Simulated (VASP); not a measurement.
**Geometry relaxation of C (part 1 of 3)**

- system: C (P6₃/mmc, 4 atoms in the cell)
- method: Kohn-Sham DFT of a periodic cell, r2SCAN, VASP PAW PBE potentials, recommended, no spin polarisation (VASP 6.6.1)

The structure derives from an entry of the Crystallography Open Database.

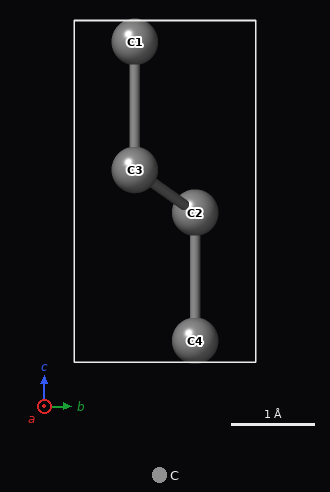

Figure 1. The structure as given in the input (ball-and-stick view of the cell of the calculation, along the a axis; atoms are numbered from 1 in the order of the input). Near neighbours in the crystal (not all of them lie inside the picture): C has 4 C at 1.54 Å.

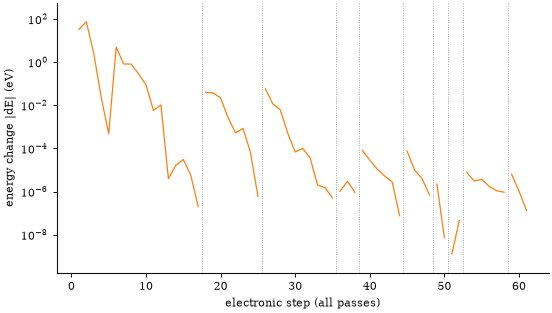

Figure 2. Convergence of the self-consistent field: energy change |dE| against the electronic step. Each stretch between dotted lines is the SCF of one geometry step of a relaxation. The 10 ionic steps take 2 to 17 electronic steps each. The density is held fixed in the first few steps, and dE rises again when its update begins.

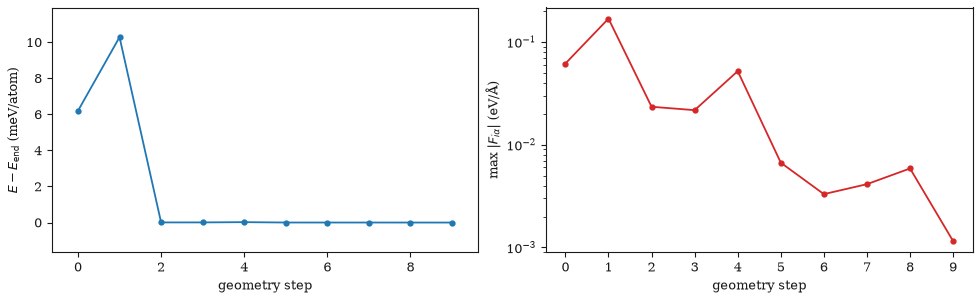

Figure 3. Progress of the relaxation, step by step (steps are counted from 0).

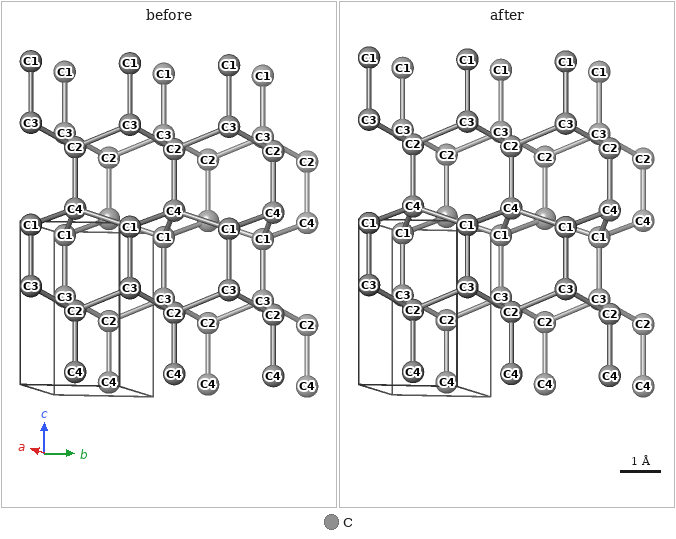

Figure 4. Before (left) and after (right) the relaxation, at one scale (ball-and-stick view of the cell of the calculation, repeated 2 × 3 × 2, seen at an oblique angle). The atoms keep their places relative to the cell (all moves are under 0.005 Å). The drawn cell changes as follows: a = b 2.522 → 2.504 Å (−0.7 %), c 4.119 → 4.170 Å (+1.2 %); the volume changes by −0.2 %. Distances before and after: C1–C3 1.544 → 1.562 Å, C1–C4 1.544 → 1.537 Å. The space group stays P6_3/mmc (No. 194). After 9 geometry steps the energy has fallen by 6.2 meV per atom. Largest force component: 0.062 eV/Å at the start, 0.0012 eV/Å at the end. (Atoms are counted from 1 in the order of the input.)

These pictures come from the run below.

**INCAR**
```
SYSTEM = C
PREC     = Accurate       ! precision mode
ENCUT    = 600            ! plane-wave cutoff, eV
EDIFF    = 1E-6           ! SCF threshold, eV
ISMEAR   = 0              ! smearing method
SIGMA    = 0.02           ! smearing width, eV
LREAL    = .FALSE.        ! projectors in reciprocal space
LASPH    = .TRUE.         ! aspherical terms in the spheres
NELM     = 80             ! most SCF steps
ALGO     = Normal         ! electronic algorithm
ISIF     = 3              ! what is computed and relaxed
LWAVE    = .FALSE.        ! write WAVECAR
LCHARG   = .FALSE.        ! write CHGCAR
METAGGA  = R2SCAN         ! meta-GGA
LMIXTAU  = .TRUE.       
IBRION   = 2              ! ionic algorithm
NSW      = 60             ! ionic steps
EDIFFG   = -0.005         ! ionic threshold
KPAR     = 2
```

**KPOINTS**
```
regular mesh
0
G
  10 10 6
  0 0 0
```

**POSCAR**
```
C
1.0
    2.5221000000      0.0000000000      0.0000000000
   -1.2610500000      2.1842026709      0.0000000000
    0.0000000000      0.0000000000      4.1186000000
C
4
Direct
    0.6666666667      0.3333333333      0.9375000000
    0.3333333333      0.6666666667      0.4375000000
    0.6666666667      0.3333333333      0.5625000000
    0.3333333333      0.6666666667      0.0625000000
```

Launch command:
```bash
cat potpaw_PBE.64/C/POTCAR > POTCAR
mpirun -np 2 vasp_std > vasp.out
```

**OSZICAR**
```
N       E                     dE             d eps       ncg     rms          rms(c)
DAV:   1     0.335932032533E+02    0.33593E+02   -0.97060E+03  1344   0.149E+03
DAV:   2    -0.412712474971E+02   -0.74864E+02   -0.69338E+02  1932   0.242E+02
DAV:   3    -0.437635661483E+02   -0.24923E+01   -0.24771E+01  1764   0.405E+01
DAV:   4    -0.437866120377E+02   -0.23046E-01   -0.23015E-01  1624   0.423E+00
DAV:   5    -0.437870956768E+02   -0.48364E-03   -0.48342E-03  1772   0.519E-01    0.721E+00
DAV:   6    -0.388166864919E+02    0.49704E+01   -0.75124E-01  1512   0.822E+00    0.554E+00
DAV:   7    -0.379874423142E+02    0.82924E+00   -0.38704E-01  1364   0.773E+00    0.980E-01
DAV:   8    -0.388095302415E+02   -0.82209E+00   -0.57417E-01  1436   0.744E+00    0.104E+00
DAV:   9    -0.391004876942E+02   -0.29096E+00   -0.81218E-02  1468   0.310E+00    0.713E-01
DAV:  10    -0.391888881577E+02   -0.88400E-01   -0.17569E-02  1444   0.176E+00    0.289E-01
DAV:  11    -0.391830998761E+02    0.57883E-02   -0.23505E-03  1588   0.687E-01    0.147E-01
DAV:  12    -0.391935605249E+02   -0.10461E-01   -0.29683E-03  1432   0.709E-01    0.358E-02
DAV:  13    -0.391935645618E+02   -0.40370E-05   -0.72125E-05  1680   0.102E-01    0.175E-02
DAV:  14    -0.391935810309E+02   -0.16469E-04   -0.42656E-06  1560   0.300E-02    0.139E-02
DAV:  15    -0.391936120414E+02   -0.31011E-04   -0.33028E-06  1508   0.227E-02    0.422E-03
DAV:  16    -0.391936177355E+02   -0.56940E-05   -0.22910E-06  1260   0.188E-02    0.122E-03
DAV:  17    -0.391936179354E+02   -0.19996E-06   -0.11173E-07   792   0.430E-03
   1 F= -.39193618E+02 E0= -.39193618E+02  d E =-.391936E+02
       N       E                     dE             d eps       ncg     rms          rms(c)
DAV:   1    -0.392339883440E+02   -0.40371E-01   -0.45377E+00  1544   0.210E+01    0.142E+00
DAV:   2    -0.391960125161E+02    0.37976E-01   -0.12254E-01  1676   0.342E+00    0.844E-01
DAV:   3    -0.391741803294E+02    0.21832E-01   -0.53157E-02  1640   0.250E+00    0.123E-01
DAV:   4    -0.391768802991E+02   -0.27000E-02   -0.80526E-03  1532   0.105E+00    0.610E-02
DAV:   5    -0.391763514877E+02    0.52881E-03   -0.20235E-03  1464   0.627E-01    0.463E-02
DAV:   6    -0.391772066100E+02   -0.85512E-03   -0.11129E-03  1492   0.456E-01    0.826E-03
DAV:   7    -0.391772739891E+02   -0.67379E-04   -0.75962E-05  1512   0.106E-01    0.535E-03
DAV:   8    -0.391772745979E+02   -0.60880E-06   -0.18341E-06  1284   0.151E-02
   2 F= -.39177275E+02 E0= -.39177275E+02  d E =0.163433E-01
       N       E                     dE             d eps       ncg     rms          rms(c)
DAV:   1    -0.392355409985E+02   -0.58267E-01   -0.14221E+00  1540   0.118E+01    0.792E-01
DAV:   2    -0.392238329084E+02    0.11708E-01   -0.36786E-02  1660   0.189E+00    0.472E-01
DAV:   3    -0.392176496005E+02    0.61833E-02   -0.16197E-02  1628   0.140E+00    0.684E-02
DAV:   4    -0.392181625743E+02   -0.51297E-03   -0.26633E-03  1548   0.610E-01    0.340E-02
DAV:   5    -0.392182312379E+02   -0.68664E-04   -0.67710E-04  1444   0.363E-01    0.254E-02
DAV:   6    -0.392183322935E+02   -0.10106E-03   -0.32057E-04  1468   0.248E-01    0.402E-03
DAV:   7    -0.392183689207E+02   -0.36627E-04   -0.24417E-05  1544   0.602E-02    0.280E-03
DAV:   8    -0.392183669151E+02    0.20056E-05   -0.61644E-07   928   0.900E-03    0.951E-04
DAV:   9    -0.392183684405E+02   -0.15254E-05   -0.26136E-07   756   0.639E-03    0.388E-04
DAV:  10    -0.392183679351E+02    0.50536E-06   -0.59700E-08   728   0.347E-03
   3 F= -.39218368E+02 E0= -.39218368E+02  d E =-.247500E-01
       N       E                     dE             d eps       ncg     rms          rms(c)
DAV:   1    -0.392183674159E+02    0.10246E-05   -0.34433E-04  1548   0.183E-01    0.124E-02
DAV:   2    -0.392183643980E+02    0.30179E-05   -0.88595E-06  1672   0.293E-02    0.734E-03
DAV:   3    -0.392183634669E+02    0.93107E-06   -0.38502E-06  1540   0.216E-02
   4 F= -.39218363E+02 E0= -.39218363E+02  d E =-.247455E-01
       N       E                     dE             d eps       ncg     rms          rms(c)
DAV:   1    -0.392182819652E+02    0.82433E-04   -0.97262E-03  1456   0.958E-01    0.273E-02
DAV:   2    -0.392183103626E+02   -0.28397E-04   -0.14907E-04  1640   0.118E-01    0.224E-02
DAV:   3    -0.392182994457E+02    0.10917E-04   -0.15196E-05  1540   0.424E-02    0.547E-03
DAV:   4    -0.392183046840E+02   -0.52383E-05   -0.76622E-06  1624   0.333E-02    0.367E-03
DAV:   5    -0.392183074800E+02   -0.27960E-05   -0.11445E-06   860   0.136E-02    0.119E-03
DAV:   6    -0.392183075567E+02   -0.76644E-07   -0.15812E-07   716   0.504E-03
   5 F= -.39218308E+02 E0= -.39218308E+02  d E =0.559103E-04
       N       E                     dE             d eps       ncg     rms          rms(c)
DAV:   1    -0.392183818562E+02   -0.74376E-04   -0.40186E-03  1456   0.616E-01    0.174E-02
DAV:   2    -0.392183918228E+02   -0.99666E-05   -0.60945E-05  1640   0.750E-02    0.144E-02
DAV:   3    -0.392183878014E+02    0.40214E-05   -0.60026E-06  1552   0.265E-02    0.347E-03
DAV:   4    -0.392183885002E+02   -0.69881E-06   -0.30255E-06  1560   0.211E-02
   6 F= -.39218389E+02 E0= -.39218389E+02  d E =-.250333E-04
       N       E                     dE             d eps       ncg     rms          rms(c)
DAV:   1    -0.392183900215E+02   -0.22200E-05   -0.35927E-06  1464   0.194E-02    0.113E-03
DAV:   2    -0.392183900287E+02   -0.72757E-08   -0.94902E-08   704   0.329E-03
   7 F= -.39218390E+02 E0= -.39218390E+02  d E =-.265618E-04
       N       E                     dE             d eps       ncg     rms          rms(c)
DAV:   1    -0.392183900202E+02    0.12817E-08   -0.97604E-07   696   0.978E-03    0.256E-04
DAV:   2    -0.392183900659E+02   -0.45695E-07   -0.53870E-08   696   0.304E-03
   8 F= -.39218390E+02 E0= -.39218390E+02  d E =-.265990E-04
       N       E                     dE             d eps       ncg     rms          rms(c)
DAV:   1    -0.392183977609E+02   -0.77407E-05   -0.61033E-04  1468   0.250E-01    0.162E-02
DAV:   2    -0.392183946349E+02    0.31259E-05   -0.12716E-05  1692   0.359E-02    0.955E-03
DAV:   3    -0.392183909696E+02    0.36653E-05   -0.54090E-06  1624   0.249E-02    0.119E-03
DAV:   4    -0.392183927193E+02   -0.17497E-05   -0.75318E-07   780   0.108E-02    0.593E-04
DAV:   5    -0.392183916228E+02    0.10965E-05   -0.20113E-07   740   0.596E-03    0.434E-04
DAV:   6    -0.392183925616E+02   -0.93874E-06   -0.56136E-08   708   0.315E-03
   9 F= -.39218393E+02 E0= -.39218393E+02  d E =-.249570E-05
       N       E                     dE             d eps       ncg     rms          rms(c)
DAV:   1    -0.392183981490E+02   -0.65262E-05   -0.12720E-04  1452   0.114E-01    0.735E-03
DAV:   2    -0.392183970785E+02    0.10705E-05   -0.26847E-06  1680   0.165E-02    0.433E-03
DAV:   3    -0.392183969437E+02    0.13477E-06   -0.10731E-06   876   0.113E-02
  10 F= -.39218397E+02 E0= -.39218397E+02  d E =-.687783E-05
```

**Parts of OUTCAR**
```
SYSTEM = C
   PREC = Accurate
   ENCUT = 600
   EDIFF = 1E-6
   ISMEAR = 0
   LREAL = .FALSE.
   LASPH = .TRUE.
   NELM = 80
   ISIF = 3
   METAGGA = R2SCAN
   IBRION = 2
   NSW = 60
   EDIFFG = -0.005

 ion  position               nearest neighbor table
   1  0.667  0.333  0.938-   4 1.54   4 1.54   4 1.54   3 1.54
   2  0.333  0.667  0.438-   3 1.54   3 1.54   3 1.54   4 1.54
   3  0.667  0.333  0.562-   2 1.54   2 1.54   2 1.54   1 1.54
   4  0.333  0.667  0.062-   1 1.54   1 1.54   1 1.54   2 1.54

  LATTYP: Found a hexagonal cell.
 ALAT       =     2.5221000000
 C/A-ratio  =     1.6330042425

  Lattice vectors:

 A1 = (   2.5221000000,   0.0000000000,   0.0000000000)
 A2 = (  -1.2610500000,   2.1842026709,   0.0000000000)
 A3 = (   0.0000000000,   0.0000000000,   4.1186000000)

Analysis of symmetry for initial positions (statically):
=====================================================================
 Subroutine PRICEL returns:
 Original cell was already a primitive cell.

 Routine SETGRP: Setting up the symmetry group for a
 hexagonal supercell.

 Subroutine GETGRP returns: Found 24 space group operations
 (whereof 12 operations were pure point group operations)
 out of a pool of 24 trial point group operations.

The static configuration has the point symmetry D_3d.
 The point group associated with its full space group is D_6h.

Analysis of symmetry for dynamics (positions and initial velocities):
=====================================================================
 Subroutine PRICEL returns:
 Original cell was already a primitive cell.

 Routine SETGRP: Setting up the symmetry group for a
 hexagonal supercell.

 Subroutine GETGRP returns: Found 24 space group operations
 (whereof 12 operations were pure point group operations)
 out of a pool of 24 trial point group operations.

The dynamic configuration has the point symmetry D_3d.
 The point group associated with its full space group is D_6h.

 Subroutine INISYM returns: Found 24 space group operations
 (whereof 12 operations are pure point group operations),
 and found     1 'primitive' translations

----------------------------------------------------------------------------------------

                                     Primitive cell

  volume of cell :      22.6885

  direct lattice vectors                    reciprocal lattice vectors
     2.522100000  0.000000000  0.000000000     0.396494984  0.228916486  0.000000000
    -1.261050000  2.184202671  0.000000000     0.000000000  0.457832972  0.000000000
     0.000000000  0.000000000  4.118600000     0.000000000  0.000000000  0.242800952

  length of vectors
     2.522100000  2.522100000  4.118600000     0.457832972  0.457832972  0.242800952

  position of ions in fractional coordinates (direct lattice)
     0.666666667  0.333333333  0.937500000
     0.333333333  0.666666667  0.437500000
     0.666666667  0.333333333  0.562500000
     0.333333333  0.666666667  0.062500000

  ion indices of the primitive-cell ions
   primitive index   ion index
                 1           1
                 2           2
                 3           3
                 4           4

----------------------------------------------------------------------------------------

 KPOINTS: regular mesh

Automatic generation of k-mesh.
 Grid dimensions read from file:
 generate k-points for:   10   10    6

 Generating k-lattice:

  Cartesian coordinates                     Fractional coordinates (reciprocal lattice)
     0.039649498  0.022891649  0.000000000     0.100000000  0.000000000  0.000000000
     0.000000000  0.045783297  0.000000000     0.000000000  0.100000000  0.000000000
     0.000000000  0.000000000  0.040466825     0.000000000  0.000000000  0.166666667

  Length of vectors
     0.045783297  0.045783297  0.040466825

  Shift w.r.t. Gamma in fractional coordinates (k-lattice)
     0.000000000  0.000000000  0.000000000
```
